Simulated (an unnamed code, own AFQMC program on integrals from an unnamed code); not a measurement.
# CHB (singlet): AFQMC on the coupled-cluster ladder at angle C2–B1–H3 = 180.0°, 6-31G

Aim: compute CHB (singlet) with auxiliary-field quantum Monte Carlo on the same integrals as coupled cluster, and set the energies side by side.

Method: 6-31G, frozen cores; program: unnamed code, Gaussian basis, and an in-house AFQMC program on its integrals; all values are calculated.

Plan: Full CI; PBE (unrestricted); CCSD(T) on RHF; r2SCAN (unrestricted); PBE0 (unrestricted); B3LYP (unrestricted); wB97M-V (unrestricted); B2PLYP (unrestricted); Full CI in the symmetry of the determinant; Full CI; CCSDT(Q) on RHF; CCSDTQ on RHF; Phaseless AFQMC, CISD trial on RHF; Phaseless AFQMC, single-determinant trial on RHF; Free-projection AFQMC, CISD trial on RHF; Free-projection AFQMC, CISD trial on RHF; UHF; CCSD(T) on UHF; Full CI; CCSDT(Q) on UHF; CCSDTQ on UHF; Phaseless AFQMC, CISD trial on UHF; Phaseless AFQMC, single-determinant trial on UHF; Free-projection AFQMC, CISD trial on UHF; Free-projection AFQMC, CISD trial on UHF.

12 further runs of the same task are left out: 12 that didn't finish.

### 1 What is computed

The geometry derives from a PBE0/def2-TZVP stationary point (not a proven minimum). One angle is set to the value named; bond lengths are kept.

3 atoms, charge 0, spin multiplicity 1.

Atoms are counted from 1 here; the program's logs count them from 0.

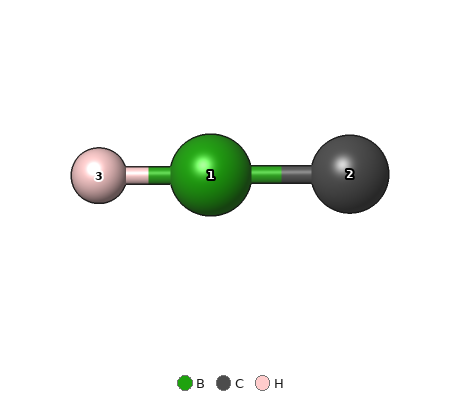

The geometry (boron green, carbon dark grey, hydrogen pink); atoms are numbered from 1 in the order of the file.

### 2 Full CI

in.yaml

```yaml
crystal:
  periodic: [false, false, false]
  atoms:
    - {symbol: B, position_ang: [0.000000, 0.000000, 0.095674]}
    - {symbol: C, position_ang: [0.000000, 0.000000, -1.368483]}
    - {symbol: H, position_ang: [0.000000, 0.000000, 1.272810]}
basis:
  gaussian: {orbitals: 6-31G}
correlation: {method: fci, electrons: outside_noble_gas}
```

The run is started by

```
$ dft run in.yaml --threads 1 --pin off --events-out ev --progress --plain --max-ram 16896MiB --backend cuda --devices 0, --max-vram 18GiB
```

Log (excerpt; [...] marks lines left out):

```text
Functional definition: HF
  name "HF"
  cite "Fock, Z. Phys. 61, 126 (1930) doi:10.1007/BF01340294"
  parent pbe
[...]
443 factors; integrals over basis functions are off by at most 8.5e-8 eV
[...]
mean field -1710.70612375 eV, -62.8672904895 hartree, gradient 2.3e-6 eV, S^2 0.000000; 5 other end points of the search recorded, 0 dependent functions left out; unrestricted orbitals would lower it
determinant -1710.70612375 eV, -62.8672904895 hartree, with singles and doubles -1714.45627490 eV, -63.0051060022 hartree
determinant -1707.21223113 eV, -62.7388923041 hartree, with singles and doubles -1712.22172311 eV, -62.9229877388 hartree
2 core orbitals not correlated: weight in the atoms' cores, before any rotation towards them, 1.000 or more for the frozen orbitals, at most 0.000 for the correlated occupied ones
reference -1710.70612375 eV, -62.8672904895 hartree; 4, 4 occupied and 14, 14 virtual orbitals, 443 factors
state -1714.67628061 eV, -63.0131910632 hartree
Total energy: -1714.67628061 eV, -63.0131910632 hartree
```

It took 15 s on 1 × NVIDIA H100 80GB HBM3 with 1 thread of AMD EPYC 7R13 (Zen 3), shared host; peak host memory 1.5 GiB.

From the report: 2,340,352 determinants, symmetry A2.

### 3 PBE (unrestricted)

Edit in.yaml of step 2 so:

```diff
@@ -8,2 +8,4 @@
   gaussian: {orbitals: 6-31G}
-correlation: {method: fci, electrons: outside_noble_gas}
+magnetization: {spin_polarized: true, initial_magnetization: 0}
+hamiltonian: {xc: {name: PBE}}
+output: {orbitals: {seedname: orbitals}}
```

The run is started by

```
$ dft run in.yaml --threads 1 --pin off --events-out ev --progress --plain --max-ram 5632MiB --backend cpu
```

Log (excerpt; [...] marks lines left out):

```text
Functional definition: PBE
  name "PBE"
  cite "Perdew, Burke & Ernzerhof, Phys. Rev. Lett. 77, 3865 (1996) doi:10.1103/PhysRevLett.77.3865"
  parent pbe
[...]
285 factors; integrals over basis functions are off by at most 2.2e-4 eV
[...]
mean field -1719.69063643 eV, -63.1974652405 hartree, gradient 2.5e-6 eV, S^2 1.000000; 15 other end points of the search recorded, 0 dependent functions left out
reference -1719.69065792 eV, -63.1974660302 hartree; 6, 6 occupied and 14, 14 virtual orbitals, 285 factors
Total energy: -1719.69065792 eV, -63.1974660302 hartree
```

It took 1.9 s on 1 thread of AMD EPYC 7R13 (Zen 3), shared host; peak memory 1.5 GiB.

From the report: ⟨S²⟩ of the determinant 1.000 (pure singlet: 0.00). The determinant is far from a pure spin state, so its energy mixes those of several spin states (harmless only where they are near-degenerate, as at dissociation).

### 4 CCSD(T) on RHF

Edit in.yaml of step 3 so:

```diff
@@ -8,4 +8,3 @@
   gaussian: {orbitals: 6-31G}
-magnetization: {spin_polarized: true, initial_magnetization: 0}
-hamiltonian: {xc: {name: PBE}}
-output: {orbitals: {seedname: orbitals}}
+magnetization: {spin_polarized: false}
+correlation: {method: ccsd_t, electrons: outside_noble_gas, hamiltonian_folder: ham}
```

The run is started by

```
$ dft run in.yaml --threads 1 --pin off --events-out ev --progress --plain --max-ram 16896MiB --backend cuda --devices 0, --max-vram 18GiB
```

Log (excerpt; [...] marks lines left out):

```text
Functional definition: HF
  name "HF"
  cite "Fock, Z. Phys. 61, 126 (1930) doi:10.1007/BF01340294"
  parent pbe
[...]
285 factors; integrals over basis functions are off by at most 2.2e-4 eV
[...]
mean field -1710.70610775 eV, -62.8672899015 hartree, gradient 2.3e-6 eV, S^2 0.000000; 5 other end points of the search recorded, 0 dependent functions left out; unrestricted orbitals would lower it
[...]
reference -1710.70610775 eV, -62.8672899015 hartree; 4, 4 occupied and 14, 14 virtual orbitals, 285 factors
second order -2.91502240 eV of doubles, -0.00000000 eV of singles
cycle   1  -3.75029731 eV  change   -1.5e-4 eV  update   2.8e-3
[...]
cycle  11  -3.75314313 eV  change   -3.3e-6 eV  update   4.8e-6
perturbative correction -0.11661473 eV, -0.0042855121 hartree
Total energy: -1714.57586560 eV, -63.0095008797 hartree
```

It took 3.7 s on 1 × NVIDIA H100 80GB HBM3 with 1 thread of AMD EPYC 7R13 (Zen 3), shared host; peak host memory 1.5 GiB.

From the report: correlation -3.8698 eV; T1 0.014; largest double amplitude 0.17.

This run also writes the integrals to the folder ham.

### 5 r2SCAN (unrestricted)

Edit in.yaml of step 4 so:

```diff
@@ -8,3 +8,3 @@
   gaussian: {orbitals: 6-31G}
-magnetization: {spin_polarized: false}
-correlation: {method: ccsd_t, electrons: outside_noble_gas, hamiltonian_folder: ham}
+magnetization: {spin_polarized: true, initial_magnetization: 0}
+hamiltonian: {xc: {name: r2SCAN}}
```

The run is started by

```
$ dft run in.yaml --threads 1 --pin off --events-out ev --progress --plain --max-ram 5632MiB --backend cpu
```

Log (excerpt; [...] marks lines left out):

```text
Functional definition: r2SCAN
  name "r2SCAN"
  cite "Furness, Kaplan, Ning, Perdew & Sun, J. Phys. Chem. Lett. 11, 8208 (2020) doi:10.1021/acs.jpclett.0c02405"
  cite "Furness, Kaplan, Ning, Perdew & Sun, J. Phys. Chem. Lett. 11, 9248 (2020) doi:10.1021/acs.jpclett.0c03077"
  parent r2scan
[...]
285 factors; integrals over basis functions are off by at most 2.2e-4 eV
[...]
mean field -1721.21400190 eV, -63.2534478890 hartree, gradient 5.5e-6 eV, S^2 1.000000; 13 other end points of the search recorded, 0 dependent functions left out
reference -1721.21400732 eV, -63.2534480881 hartree; 6, 6 occupied and 14, 14 virtual orbitals, 285 factors
Total energy: -1721.21400732 eV, -63.2534480881 hartree
```

Wall time 3.1 s (1 thread of AMD EPYC 7R13 (Zen 3), shared host); peak memory 1.5 GiB.

From the report: ⟨S²⟩ of the determinant 1.000 (pure singlet: 0.00). The determinant is far from a pure spin state, so its energy mixes those of several spin states (harmless only where they are near-degenerate, as at dissociation).

### 6 PBE0 (unrestricted)

Edit in.yaml of step 5 so:

```diff
@@ -9,2 +9,3 @@
 magnetization: {spin_polarized: true, initial_magnetization: 0}
-hamiltonian: {xc: {name: r2SCAN}}
+hamiltonian: {xc: {name: PBE0}}
+output: {orbitals: {seedname: orbitals}}
```

Same command.

Log (excerpt; [...] marks lines left out):

```text
Functional definition: PBE0
  name "PBE0"
  cite "Adamo & Barone, J. Chem. Phys. 110, 6158 (1999) doi:10.1063/1.478522"
  cite "Perdew, Burke & Ernzerhof, Phys. Rev. Lett. 77, 3865 (1996) doi:10.1103/PhysRevLett.77.3865"
  parent pbe
[...]
285 factors; integrals over basis functions are off by at most 2.2e-4 eV
[...]
mean field -1719.91352620 eV, -63.2056562887 hartree, gradient 1.1e-5 eV, S^2 1.000000; 6 other end points of the search recorded, 0 dependent functions left out
reference -1719.91354249 eV, -63.2056568872 hartree; 6, 6 occupied and 14, 14 virtual orbitals, 285 factors
Total energy: -1719.91354249 eV, -63.2056568872 hartree
```

It took 0.82 s on 1 thread of AMD EPYC 7R13 (Zen 3), shared host; peak memory 1.5 GiB.

From the report: ⟨S²⟩ of the determinant 1.000 (pure singlet: 0.00). The determinant is far from a pure spin state, so its energy mixes those of several spin states (harmless only where they are near-degenerate, as at dissociation).

### 7 B3LYP (unrestricted)

Edit in.yaml of step 6 so:

```diff
@@ -9,3 +9,2 @@
 magnetization: {spin_polarized: true, initial_magnetization: 0}
-hamiltonian: {xc: {name: PBE0}}
-output: {orbitals: {seedname: orbitals}}
+hamiltonian: {xc: {name: B3LYP}}
```

The command is unchanged.

Log (excerpt; [...] marks lines left out):

```text
Functional definition: B3LYP
  name "B3LYP"
  cite "Stephens, Devlin, Chabalowski & Frisch, J. Phys. Chem. 98, 11623 (1994) doi:10.1021/j100096a001"
  cite "Becke, Phys. Rev. A 38, 3098 (1988) doi:10.1103/PhysRevA.38.3098"
  cite "Lee, Yang & Parr, Phys. Rev. B 37, 785 (1988) doi:10.1103/PhysRevB.37.785"
  cite "Vosko, Wilk & Nusair, Can. J. Phys. 58, 1200 (1980) doi:10.1139/p80-159"
[...]
285 factors; integrals over basis functions are off by at most 2.2e-4 eV
[...]
mean field -1722.56040112 eV, -63.3029271477 hartree, gradient 7.5e-6 eV, S^2 1.000000; 7 other end points of the search recorded, 0 dependent functions left out
reference -1722.56057063 eV, -63.3029333771 hartree; 6, 6 occupied and 14, 14 virtual orbitals, 285 factors
Total energy: -1722.56057063 eV, -63.3029333771 hartree
```

Run time: 0.85 s. Hardware: 1 thread of AMD EPYC 7R13 (Zen 3), shared host; peak memory 1.5 GiB.

From the report: ⟨S²⟩ of the determinant 1.000 (pure singlet: 0.00). The determinant is far from a pure spin state, so its energy mixes those of several spin states (harmless only where they are near-degenerate, as at dissociation).

### 8 wB97M-V (unrestricted)

Edit in.yaml of step 7 so:

```diff
@@ -9,2 +9,3 @@
 magnetization: {spin_polarized: true, initial_magnetization: 0}
-hamiltonian: {xc: {name: B3LYP}}
+hamiltonian: {xc: {name: wB97M-V}}
+output: {orbitals: {seedname: orbitals}}
```

Same command.

Log (excerpt; [...] marks lines left out):

```text
Functional definition: wB97M-V
  name "wB97M-V"
  cite "Mardirossian & Head-Gordon, J. Chem. Phys. 144, 214110 (2016) doi:10.1063/1.4952647"
  cite "Becke, J. Chem. Phys. 107, 8554 (1997) doi:10.1063/1.475007"
  cite "Vydrov & Van Voorhis, J. Chem. Phys. 133, 244103 (2010) doi:10.1063/1.3521275"
  # Of w^i u^j: cxij and so on, Table III.
[...]
  gx(w, u) = 1 - cx + cx01*u + cx10*w
[...]
285 factors; integrals over basis functions are off by at most 2.2e-4 eV
91 factors; integrals over basis functions are off by at most 7.7e-6 eV
[...]
mean field -1721.42731988 eV, -63.2612871804 hartree, gradient 2.1e-5 eV, S^2 1.000000; 7 other end points of the search recorded, 0 dependent functions left out
reference -1721.42734153 eV, -63.2612879760 hartree; 6, 6 occupied and 14, 14 virtual orbitals, 285 factors
Total energy: -1721.42734153 eV, -63.2612879760 hartree
```

Wall time 2.5 s (1 thread of AMD EPYC 7R13 (Zen 3), shared host); peak memory 1.5 GiB.

From the report: ⟨S²⟩ of the determinant 1.000 (pure singlet: 0.00). The determinant is far from a pure spin state, so its energy mixes those of several spin states (harmless only where they are near-degenerate, as at dissociation).

### 9 B2PLYP (unrestricted)

Edit in.yaml of step 8 so:

```diff
@@ -9,3 +9,3 @@
 magnetization: {spin_polarized: true, initial_magnetization: 0}
-hamiltonian: {xc: {name: wB97M-V}}
-output: {orbitals: {seedname: orbitals}}
+hamiltonian: {xc: {name: B2PLYP}}
+correlation: {electrons: outside_noble_gas}
```

Launched as before.

Log (excerpt; [...] marks lines left out):

```text
Functional definition: B2PLYP
  name "B2PLYP"
  cite "Grimme, J. Chem. Phys. 124, 034108 (2006) doi:10.1063/1.2148954"
  cite "Becke, Phys. Rev. A 38, 3098 (1988) doi:10.1103/PhysRevA.38.3098"
  cite "Lee, Yang & Parr, Phys. Rev. B 37, 785 (1988) doi:10.1103/PhysRevB.37.785"
[...]
285 factors; integrals over basis functions are off by at most 2.2e-4 eV
[...]
mean field -1718.85073779 eV, -63.1665995349 hartree, gradient 4.5e-7 eV, S^2 1.000000; 7 other end points of the search recorded, 0 dependent functions left out
2 core orbitals not correlated: weight in the atoms' cores, before any rotation towards them, 1.000 or more for the frozen orbitals, at most 0.000 for the correlated occupied ones
reference -1718.85084702 eV, -63.1666035492 hartree; 4, 4 occupied and 14, 14 virtual orbitals, 285 factors
second order -3.46492522 eV of doubles, -0.00000000 eV of singles
Total energy: -1719.78637683 eV, -63.2009836356 hartree
```

Wall time 0.94 s (1 thread of AMD EPYC 7R13 (Zen 3), shared host); peak memory 1.5 GiB.

From the report: ⟨S²⟩ of the determinant 1.000 (pure singlet: 0.00). The determinant is far from a pure spin state, so its energy mixes those of several spin states (harmless only where they are near-degenerate, as at dissociation).

### 10 Full CI in the symmetry of the determinant

in.yaml

```yaml
crystal:
  periodic: [false, false, false]
  atoms:
    - {symbol: B, position_ang: [0.000000, 0.000000, 0.095674]}
    - {symbol: C, position_ang: [0.000000, 0.000000, -1.368483]}
    - {symbol: H, position_ang: [0.000000, 0.000000, 1.272810]}
basis:
  gaussian: {orbitals: 6-31G, occupation: {up: {"A1": 5, "B1": 1}, down: {"A1": 5, "B1": 1}}}
correlation: {method: fci, electrons: outside_noble_gas}
```

The run is started by

```
$ dft run in.yaml --threads 1 --pin off --events-out ev --progress --plain --max-ram 16896MiB --backend cuda --devices 0, --max-vram 18GiB
```

Log (excerpt; [...] marks lines left out):

```text
Functional definition: HF
  name "HF"
  cite "Fock, Z. Phys. 61, 126 (1930) doi:10.1007/BF01340294"
  parent pbe
[...]
443 factors; integrals over basis functions are off by at most 8.5e-8 eV
[...]
mean field -1710.70612375 eV, -62.8672904895 hartree, gradient 2.2e-6 eV, S^2 0.000000; 0 other end points of the search recorded, 0 dependent functions left out; unrestricted orbitals would lower it
2 core orbitals not correlated: weight in the atoms' cores, before any rotation towards them, 1.000 or more for the frozen orbitals, at most 0.000 for the correlated occupied ones
reference -1710.70612375 eV, -62.8672904895 hartree; 4, 4 occupied and 14, 14 virtual orbitals, 443 factors
state -1714.67628061 eV, -63.0131910631 hartree
Total energy: -1714.67628061 eV, -63.0131910631 hartree
```

Wall time 7.5 s (1 × NVIDIA H100 80GB HBM3 with 1 thread of AMD EPYC 7R13 (Zen 3), shared host); peak host memory 1.5 GiB.

From the report: 2,341,648 determinants, symmetry A1.

### 11 Full CI

in.yaml

```yaml
hamiltonian:
  integrals:
    folder: ../ham
correlation: {method: fci}
```

Same command.

Log:

```text
Functional definition: HF
  name "HF"
  cite "Fock, Z. Phys. 61, 126 (1930) doi:10.1007/BF01340294"
  parent pbe
  exchange = exact_x
  correlation = 0
reference -1710.70610775 eV, -62.8672899015 hartree; 4, 4 occupied and 14, 14 virtual orbitals, 285 factors
state -1714.67625281 eV, -63.0131900415 hartree
Total energy: -1714.67625281 eV, -63.0131900415 hartree
```

Run time: 14 s. Hardware: 1 × NVIDIA H100 80GB HBM3 with 1 thread of AMD EPYC 7R13 (Zen 3), shared host; peak host memory 1.5 GiB.

From the report: 2,340,352 determinants.

### 12 CCSDT(Q) on RHF

in.yaml

```yaml
crystal:
  periodic: [false, false, false]
  atoms:
    - {symbol: B, position_ang: [0.000000, 0.000000, 0.095674]}
    - {symbol: C, position_ang: [0.000000, 0.000000, -1.368483]}
    - {symbol: H, position_ang: [0.000000, 0.000000, 1.272810]}
basis:
  gaussian: {orbitals: 6-31G}
magnetization: {spin_polarized: false}
correlation: {method: ccsdt_q, electrons: outside_noble_gas}
```

Launched as before.

Log (excerpt; [...] marks lines left out):

```text
Functional definition: HF
  name "HF"
  cite "Fock, Z. Phys. 61, 126 (1930) doi:10.1007/BF01340294"
  parent pbe
[...]
443 factors; integrals over basis functions are off by at most 8.5e-8 eV
[...]
mean field -1710.70612375 eV, -62.8672904895 hartree, gradient 2.3e-6 eV, S^2 0.000000; 5 other end points of the search recorded, 0 dependent functions left out; unrestricted orbitals would lower it
[...]
reference -1710.70612375 eV, -62.8672904895 hartree; 4, 4 occupied and 14, 14 virtual orbitals, 443 factors
second order -2.91504913 eV of doubles, -0.00000000 eV of singles
cycle   1  -3.39599423 eV  change   -4.8e-1 eV  update   7.7e-2
[...]
cycle  31  -3.91132665 eV  change    2.8e-7 eV  update   1.2e-7
perturbative correction -0.03247160 eV, -0.0011933092 hartree
Total energy: -1714.64992200 eV, -63.0122224020 hartree
```

It took 6.5 s on 1 × NVIDIA H100 80GB HBM3 with 1 thread of AMD EPYC 7R13 (Zen 3), shared host; peak host memory 1.5 GiB.

From the report: correlation -3.9438 eV; T1 0.013; largest double amplitude 0.45.

### 13 CCSDTQ on RHF

Edit in.yaml of step 12 so:

```diff
@@ -9,2 +9,2 @@
 magnetization: {spin_polarized: false}
-correlation: {method: ccsdt_q, electrons: outside_noble_gas}
+correlation: {method: ccsdtq, electrons: outside_noble_gas}
```

Same command.

Log (excerpt; [...] marks lines left out):

```text
Functional definition: HF
  name "HF"
  cite "Fock, Z. Phys. 61, 126 (1930) doi:10.1007/BF01340294"
  parent pbe
[...]
443 factors; integrals over basis functions are off by at most 8.5e-8 eV
[...]
mean field -1710.70612375 eV, -62.8672904895 hartree, gradient 2.3e-6 eV, S^2 0.000000; 5 other end points of the search recorded, 0 dependent functions left out; unrestricted orbitals would lower it
[...]
reference -1710.70612375 eV, -62.8672904895 hartree; 4, 4 occupied and 14, 14 virtual orbitals, 443 factors
second order -2.91504913 eV of doubles, -0.00000000 eV of singles
cycle   1  -3.39599432 eV  change   -4.8e-1 eV  update   7.7e-2
[...]
cycle  27  -3.96700928 eV  change   -3.4e-7 eV  update   1.3e-7
WARN: these amplitudes may be one of several solutions (largest doubles amplitude 0.95, level shift 0.00 eV)
Total energy: -1714.67313303 eV, -63.0130753918 hartree
```

It took 9 s on 1 × NVIDIA H100 80GB HBM3 with 1 thread of AMD EPYC 7R13 (Zen 3), shared host; peak host memory 1.5 GiB.

From the report: correlation -3.9670 eV; T1 0.013; largest double amplitude 0.95. The report flags that the cluster equations may have other roots.

(Part 1 of 3 ends here.)
